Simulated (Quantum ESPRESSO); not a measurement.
# The valence band of RbClO3 as photoemission sees it, part 5 of 15

Wanted: projected DOS of RbClO3, weighted into photoemission and X-ray emission spectra, at several levels of theory.

Quantum ESPRESSO 7.5; DFT, PBEsol, plane waves, ultrasoft GBRV pseudopotentials, scalar-relativistic (the session's first sound run).

So far. Step 2 (The base run: self-consistent run): At this level the gap is 5.37 eV on the k-mesh of the self-consistent run, which can miss the band edges.

## 5. The base run: bands

The bands are solved at chosen points on the fixed potential.

Input file bands.in:

```
&control
  calculation = 'bands'
  prefix = 'pes'
  outdir = './tmp'
  pseudo_dir = './pp'
  verbosity = 'high'
/
&system
  ibrav = 0
  nat = 5
  ntyp = 3
  ecutwfc = 40.0
  ecutrho = 200.0
  occupations = 'smearing'
  nbnd = 31
  smearing = 'fd'
  degauss = 0.00147
/
&electrons
  conv_thr = 3e-08
  mixing_beta = 0.5
  electron_maxstep = 120
  diago_full_acc = .true.
/
ATOMIC_SPECIES
Rb 85.4678 rb_pbesol_v1.uspp.F.UPF
Cl 35.4500 cl_pbesol_v1.4.uspp.F.UPF
O 15.9990 o_pbesol_v1.2.uspp.F.UPF
CELL_PARAMETERS angstrom
 3.046000000 1.758608920 2.724333333
 -3.046000000 1.758608920 2.724333333
 0.000000000 -3.517217840 2.724333333
ATOMIC_POSITIONS crystal
Rb 0.000000000 0.000000000 0.000000000
Cl 0.466800000 0.466800000 0.466800000
O 0.138900000 0.527700000 0.527700000
O 0.527700000 0.527700000 0.138900000
O 0.527700000 0.138900000 0.527700000
K_POINTS crystal
87
 0.00000000 0.00000000 0.00000000 1
 0.04166667 0.04166667 0.04166667 1
 0.08333333 0.08333333 0.08333333 1
 0.12500000 0.12500000 0.12500000 1
 0.16666667 0.16666667 0.16666667 1
 0.20833333 0.20833333 0.20833333 1
 ! [... 79 more points ...]
 0.04166667 0.00000000 0.04166667 1
 0.00000000 0.00000000 0.00000000 1
```

The run is started by

```console
$ OMP_NUM_THREADS=1 mpirun -n 4 pw.x -nk 4 -in bands.in > bands.out
```

Output:

```text
[banner, memory and clock lines left out]
Program PWSCF v.7.5 starts

          URL

     Atomic positions and unit cell read from directory:
     ./tmp/pes.save/

     Message from routine setup:
     using ibrav=0 with symmetry is DISCOURAGED, use correct ibrav instead

     G-vector sticks info

     bravais-lattice index     =            0
     lattice parameter (alat)  =       8.4072  a.u.
     unit-cell volume          =     590.8909 (a.u.)^3
     number of atoms/cell      =            5
     number of atomic types    =            3
     number of electrons       =        34.00
     number of Kohn-Sham states=           31
     kinetic-energy cutoff     =      40.0000  Ry
     charge density cutoff     =     200.0000  Ry
     Exchange-correlation= SLA  PW   PSX  PSC
                           (   1   4  10   8   0   0   0)

     celldm(1)=   8.407224  celldm(2)=   0.000000  celldm(3)=   0.000000
     celldm(4)=   0.000000  celldm(5)=   0.000000  celldm(6)=   0.000000

     crystal axes: (cart. coord. in units of alat)
               a(1) = (   0.684662   0.395290   0.612360 )
               a(2) = (  -0.684662   0.395290   0.612360 )
               a(3) = (   0.000000  -0.790579   0.612360 )

     reciprocal axes: (cart. coord. in units 2 pi/alat)
               b(1) = (  0.730288  0.421632  0.544343 )
               b(2) = ( -0.730288  0.421632  0.544343 )
               b(3) = (  0.000000 -0.843263  0.544343 )

     PseudoPot. # 1 for Rb read from file:
     ./pp/rb_pbesol_v1.uspp.F.UPF
     Pseudo is Ultrasoft + core correction, Zval =  9.0
     Generated by new atomic code, or converted to UPF format
     Using radial grid of  881 points,  6 beta functions with:
                l(1) =   0
                l(2) =   0
                l(3) =   1
                l(4) =   1
                l(5) =   2
                l(6) =   2
     Q(r) pseudized with  8 coefficients,  rinner =    1.900   1.900   1.900
                                                       1.900   1.900

     PseudoPot. # 2 for Cl read from file:
     ./pp/cl_pbesol_v1.4.uspp.F.UPF
     Pseudo is Ultrasoft + core correction, Zval =  7.0
     Generated by new atomic code, or converted to UPF format
     Using radial grid of  909 points,  6 beta functions with:
                l(1) =   0
                l(2) =   0
                l(3) =   1
                l(4) =   1
                l(5) =   2
                l(6) =   2
     Q(r) pseudized with  8 coefficients,  rinner =    1.300   1.300   1.300
                                                       1.300   1.300

     PseudoPot. # 3 for O  read from file:
     ./pp/o_pbesol_v1.2.uspp.F.UPF
     Pseudo is Ultrasoft + core correction, Zval =  6.0
     Generated by new atomic code, or converted to UPF format
     Using radial grid of  737 points,  5 beta functions with:
                l(1) =   0
                l(2) =   0
                l(3) =   1
                l(4) =   1
                l(5) =   2
     Q(r) pseudized with  8 coefficients,  rinner =    0.900   0.900   0.900
                                                       0.900   0.900

     atomic species   valence    mass     pseudopotential
     Rb                9.00    85.46780     Rb( 1.00)
     Cl                7.00    35.45000     Cl( 1.00)
     O                 6.00    15.99900     O ( 1.00)

      6 Sym. Ops. (no inversion) found

                                    s                        frac. trans.

      isym =  1     identity

 cryst.   s( 1) = (     1          0          0      )
                  (     0          1          0      )
                  (     0          0          1      )

 cart.    s( 1) = (  1.0000000 -0.0000000  0.0000000 )
                  ( -0.0000000  1.0000000 -0.0000000 )
                  ( -0.0000000 -0.0000000  1.0000000 )

      isym =  2     120 deg rotation - cryst. axis [0,0,1]

 cryst.   s( 2) = (     0          1          0      )
                  (     0          0          1      )
                  (     1          0          0      )

 cart.    s( 2) = ( -0.5000000 -0.8660254  0.0000000 )
                  (  0.8660254 -0.5000000 -0.0000000 )
                  (  0.0000000  0.0000000  1.0000000 )

      isym =  3     120 deg rotation - cryst. axis [0,0,-1]

 cryst.   s( 3) = (     0          0          1      )
                  (     1          0          0      )
                  (     0          1          0      )

 cart.    s( 3) = ( -0.5000000  0.8660254  0.0000000 )
                  ( -0.8660254 -0.5000000 -0.0000000 )
                  (  0.0000000  0.0000000  1.0000000 )

      isym =  4     inv. 180 deg rotation - cart. axis [1,0,0]

 cryst.   s( 4) = (     0          1          0      )
                  (     1          0          0      )
                  (     0          0          1      )

 cart.    s( 4) = ( -1.0000000 -0.0000000  0.0000000 )
                  (  0.0000000  1.0000000 -0.0000000 )
                  (  0.0000000 -0.0000000  1.0000000 )

      isym =  5     inv. 180 deg rotation - cryst. axis [0,1,0]

 cryst.   s( 5) = (     1          0          0      )
                  (     0          0          1      )
                  (     0          1          0      )

 cart.    s( 5) = (  0.5000000  0.8660254  0.0000000 )
                  (  0.8660254 -0.5000000 -0.0000000 )
                  ( -0.0000000  0.0000000  1.0000000 )

      isym =  6     inv. 180 deg rotation - cryst. axis [1,1,0]

 cryst.   s( 6) = (     0          0          1      )
                  (     0          1          0      )
                  (     1          0          0      )

 cart.    s( 6) = (  0.5000000 -0.8660254  0.0000000 )
                  ( -0.8660254 -0.5000000 -0.0000000 )
                  (  0.0000000  0.0000000  1.0000000 )

   Cartesian axes

     site n.     atom                  positions (alat units)
         1        Rb     tau(   1) = (   0.0000000   0.0000000   0.0000000  )
         2        Cl     tau(   2) = (  -0.0000000  -0.0000000   0.8575483  )
         3        O      tau(   3) = (  -0.2661965  -0.1536886   0.7313410  )
         4        O      tau(   4) = (  -0.0000000   0.3073773   0.7313410  )
         5        O      tau(   5) = (   0.2661965  -0.1536886   0.7313410  )

   Crystallographic axes

     site n.     atom                  positions (cryst. coord.)
         1        Rb     tau(   1) = (  0.0000000  0.0000000  0.0000000  )
         2        Cl     tau(   2) = (  0.4668000  0.4668000  0.4668000  )
         3        O      tau(   3) = (  0.1389000  0.5277000  0.5277000  )
         4        O      tau(   4) = (  0.5277000  0.5277000  0.1389000  )
         5        O      tau(   5) = (  0.5277000  0.1389000  0.5277000  )

[...]
-21.5540 -21.0456 -16.0881 -16.0881  -7.1707  -5.2686  -5.2273  -5.2273
    -3.9962  -3.7292  -3.7292   0.5054   0.5054   1.5387   1.5387   2.5181
     2.5188   9.0730  10.4185  10.4185  10.9038  10.9038  11.1004  13.5383
    13.5383  13.8021  15.6409  16.1116  16.1116  18.3166  18.3166

          k = 0.0000 0.0000 0.1361 (  2558 PWs)   bands (ev):

   -21.5460 -21.0487 -16.0929 -16.0929  -7.2178  -5.2484  -5.2379  -5.2379
    -3.9821  -3.6952  -3.6952   0.4777   0.4777   1.5470   1.5470   2.5321
     2.5349   9.1521  10.3038  10.3038  11.0027  11.0027  11.0989  13.5766
    13.5766  13.6943  15.5016  16.1334  16.1334  18.4900  18.4900

          k = 0.0000 0.0000 0.2041 (  2540 PWs)   bands (ev):

   -21.5335 -21.0534 -16.1007 -16.1007  -7.2893  -5.2545  -5.2545  -5.2228
    -3.9564  -3.6420  -3.6420   0.4355   0.4355   1.5612   1.5612   2.5545
     2.5613   9.2790  10.1290  10.1290  11.0923  11.1650  11.1650  13.5176
    13.6150  13.6150  15.4480  16.1846  16.1846  18.7607  18.7607

          k = 0.0000 0.0000 0.2722 (  2537 PWs)   bands (ev):

   -21.5173 -21.0592 -16.1107 -16.1107  -7.3767  -5.2759  -5.2759  -5.2025
    -3.9160  -3.5738  -3.5738   0.3840   0.3840   1.5812   1.5812   2.5838
     2.5983   9.4371   9.9116   9.9116  11.0883  11.3892  11.3892  13.3162
    13.6287  13.6287  15.5073  16.2735  16.2735  19.0911  19.0911

          k =-0.0000 0.0000 0.3402 (  2527 PWs)   bands (ev):

   -21.4989 -21.0653 -16.1223 -16.1223  -7.4705  -5.3004  -5.3004  -5.1986
[...]
13.6028  13.6028  15.6308  16.3923  16.3923  19.2062  19.2062

          k = 0.0000 0.0000 0.4083 (  2530 PWs)   bands (ev):

[...]
13.5388  13.5388  15.7440  16.5096  16.5096  18.4691  18.9129

          k =-0.0000-0.0000 0.4763 (  2527 PWs)   bands (ev):

[...]
13.4526  13.4526  15.7630  16.5678  16.5678  17.5815  18.6170

          k = 0.0000 0.0000 0.5443 (  2503 PWs)   bands (ev):

[...]
13.3829  13.3829  15.6162  16.4941  16.4941  16.8460  18.4304

          k = 0.0000 0.0000 0.6124 (  2521 PWs)   bands (ev):

[...]
13.4932  13.4932  15.3047  16.2528  16.2528  16.3166  18.3823

          k =-0.0000 0.0000 0.6804 (  2521 PWs)   bands (ev):

[...]
13.9055  13.9055  14.9600  15.8800  15.8800  15.9540  18.4237

          k = 0.0000 0.0000 0.7485 (  2494 PWs)   bands (ev):

[...]
14.3919  14.3919  14.7238  15.4354  15.4354  15.7167  18.4827

          k = 0.0000 0.0000 0.8165 (  2494 PWs)   bands (ev):

[...]
14.6451  14.7759  14.7759  15.0653  15.0653  15.6291  18.5084

          k = 0.0068 0.0000 0.8165 (  2494 PWs)   bands (ev):

[...]
14.6437  14.7718  14.7731  15.0681  15.0703  15.6309  18.5083

          k = 0.0135 0.0000 0.8165 (  2492 PWs)   bands (ev):

[...]
14.6393  14.7600  14.7660  15.0761  15.0846  15.6363  18.5080

          k = 0.0203 0.0000 0.8165 (  2490 PWs)   bands (ev):

[...]
14.6310  14.7420  14.7570  15.0876  15.1065  15.6453  18.5075

          k = 0.0270 0.0000 0.8165 (  2490 PWs)   bands (ev):

[...]
k = 0.0338 0.0000 0.8165 (  2492 PWs)   bands (ev):

[...]
k = 0.0406 0.0000 0.8165 (  2492 PWs)   bands (ev):

[...]
k = 0.0811-0.0000 0.8165 (  2494 PWs)   bands (ev):

[...]
k = 0.6897-0.3514 0.2722 (  2494 PWs)   bands (ev):

[...]
k = 0.6627-0.3045 0.2722 (  2508 PWs)   bands (ev):

[...]
k = 0.6356-0.2577 0.2722 (  2520 PWs)   bands (ev):

[...]
k = 0.6086-0.2108 0.2722 (  2524 PWs)   bands (ev):

[...]
k = 0.5815-0.1640 0.2722 (  2520 PWs)   bands (ev):

[...]
k = 0.5545-0.1171 0.2722 (  2522 PWs)   bands (ev):

[...]
k = 0.5274-0.0703 0.2722 (  2522 PWs)   bands (ev):

[...]
k = 0.5004-0.0234 0.2722 (  2516 PWs)   bands (ev):

[...]
k = 0.1521 0.0878 0.1134 (  2541 PWs)   bands (ev):

[...]
k = 0.1217 0.0703 0.0907 (  2554 PWs)   bands (ev):

[...]
k = 0.0913 0.0527 0.0680 (  2556 PWs)   bands (ev):

[...]
k = 0.0609 0.0351 0.0454 (  2555 PWs)   bands (ev):

[...]
k = 0.0304 0.0176 0.0227 (  2564 PWs)   bands (ev):

[...]
k = 0.0000 0.0000 0.0000 (  2567 PWs)   bands (ev):

[...]
k = 0.0575 0.0000-0.0000 (  2565 PWs)   bands (ev):

[...]
k = 0.1150-0.0000-0.0000 (  2559 PWs)   bands (ev):

[...]
k = 0.1724 0.0000-0.0000 (  2549 PWs)   bands (ev):

[...]
k = 0.2299 0.0000 0.0000 (  2539 PWs)   bands (ev):

[...]
k = 0.2874-0.0000 0.0000 (  2531 PWs)   bands (ev):

[...]
k = 0.3449 0.0000-0.0000 (  2532 PWs)   bands (ev):

[...]
k = 0.4023-0.0000-0.0000 (  2514 PWs)   bands (ev):

[...]
k = 0.4598-0.0000-0.0000 (  2510 PWs)   bands (ev):

[...]
k = 0.5173-0.0000 0.0000 (  2510 PWs)   bands (ev):

[...]
k = 0.5748-0.0000 0.0000 (  2516 PWs)   bands (ev):

[...]
k = 0.6323 0.0000-0.0000 (  2512 PWs)   bands (ev):

[...]
k = 0.6897 0.0000-0.0000 (  2510 PWs)   bands (ev):

[...]
k = 0.3854-0.1757 0.5443 (  2510 PWs)   bands (ev):

[...]
k = 0.3837-0.1786 0.5443 (  2510 PWs)   bands (ev):

[...]
k = 0.3820-0.1815 0.5443 (  2510 PWs)   bands (ev):

[...]
k = 0.3804-0.1845 0.5443 (  2508 PWs)   bands (ev):

[...]
k = 0.2434-0.1405 0.3629 (  2519 PWs)   bands (ev):

[...]
k = 0.2130-0.1230 0.3175 (  2527 PWs)   bands (ev):

[...]
13.4574  13.6101  15.2342  16.1261  16.9327  18.5057  18.5089

          k = 0.1826-0.1054 0.2722 (  2533 PWs)   bands (ev):

[...]
13.4507  13.5872  15.2741  16.1897  16.7764  18.6412  18.7510

          k = 0.1521-0.0878 0.2268 (  2537 PWs)   bands (ev):

[...]
13.4946  13.5664  15.3183  16.1976  16.5816  18.6663  18.6873

          k = 0.1217-0.0703 0.1814 (  2543 PWs)   bands (ev):

[...]
13.5492  13.6162  15.3775  16.1770  16.3997  18.5165  18.6179

          k = 0.0913-0.0527 0.1361 (  2559 PWs)   bands (ev):

[...]
13.5365  13.7457  15.4631  16.1487  16.2594  18.3790  18.4945

          k = 0.0609-0.0351 0.0907 (  2559 PWs)   bands (ev):

[...]
-3.9950  -3.7045  -3.7013   0.4886   0.4895   1.4989   1.5538   2.5168
     2.5441   9.1499  10.3351  10.3836  10.9443  11.0134  11.1137  13.4590
    13.5283  13.8181  15.5745  16.1251  16.1687  18.2859  18.3732

          k = 0.0304-0.0176 0.0454 (  2564 PWs)   bands (ev):

   -21.5545 -21.0457 -16.0882 -16.0868  -7.1645  -5.2795  -5.2259  -5.2188
    -3.9990  -3.7316  -3.7308   0.5083   0.5087   1.5258   1.5405   2.5142
     2.5214   9.0730  10.4260  10.4389  10.8893  10.9078  11.1035  13.5039
    13.5239  13.8364  15.6791  16.1108  16.1209  18.2534  18.2876

          k = 0.0000 0.0000 0.0000 (  2567 PWs)   bands (ev):

   -21.5567 -21.0445 -16.0864 -16.0864  -7.1543  -5.2761  -5.2236  -5.2236
    -4.0007  -3.7408  -3.7408   0.5151   0.5151   1.5359   1.5359   2.5133
     2.5134   9.0464  10.4589  10.4589  10.8704  10.8704  11.1001  13.5226
    13.5226  13.8356  15.7231  16.1063  16.1063  18.2568  18.2568

     XML data file, pseudopotentials, collected wavefunctions

                                        0.00s GPU  (    1070 calls)
```

The job ended after 16 s (4 MPI ranks of AMD EPYC 9R14 (Zen 4), shared host).

Numbers from this step:

| Quantity | Value |
| --- | --- |
| gap on the path | 5.370 eV |
| least direct gap on the path | 5.370 eV |
| valence top on path | 0 eV |

Electronic bands along the path, in eV, zero at the valence-band maximum; v1 is the highest filled band, c1 the lowest empty one:

```
     point     v4     v3     v2     v1    c1    c2
         Γ  -1.59  -1.59  -0.62  -0.62  5.92  7.33
         T  -1.33  -1.33  -0.33   0.00  5.37  5.37
        H2  -1.34  -1.33  -0.34  -0.01  5.40  5.41
jump to H0  -1.34  -1.33  -0.34  -0.01  5.40  5.41
         L  -1.71  -1.67  -0.68  -0.41  6.10  7.25
         Γ  -1.59  -1.59  -0.62  -0.62  5.92  7.33
        S0  -1.55  -1.40  -0.50  -0.23  5.75  5.93
jump to S2  -1.55  -1.40  -0.50  -0.23  5.75  5.93
         F  -1.55  -1.39  -0.49  -0.24  5.74  5.91
         Γ  -1.59  -1.59  -0.62  -0.62  5.92  7.33
```

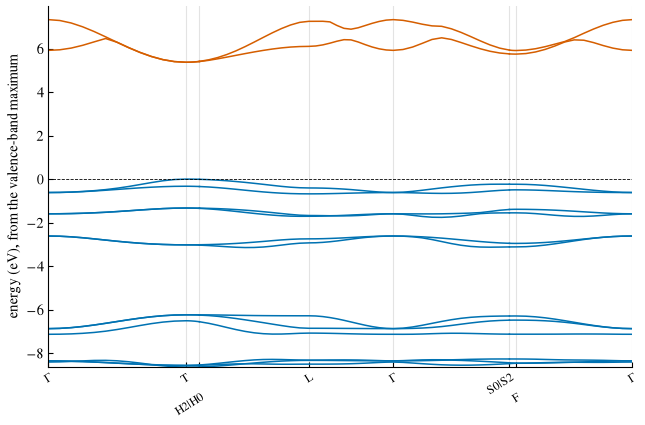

Electronic bands along the path; lines of filled and empty bands in two colours.

At this level the gap is 5.37 eV on the path.

On this path the gap is direct, 5.37 eV, with the valence top at T and the conduction bottom at T.

[end of part 5 of 15]

[Logs are printed without paths, hosts, clocks, repeated set-up lines and the standing remarks that a program may print on its own settings, such as how far it seeks lower states.]

[Hosts, paths, dates, database ids (printed as entryN), source tags and the programs' standing remarks are cut or masked in the printed files.]

[Maps of the electrostatic potential energy from the unnamed code leave out the sawtooth potential of an applied field or a dipole correction, so their vacuum need not be flat; work functions include it.]

[Peak lists hold at most the 14 tallest peaks of each spectrum; further lines can be left out.]
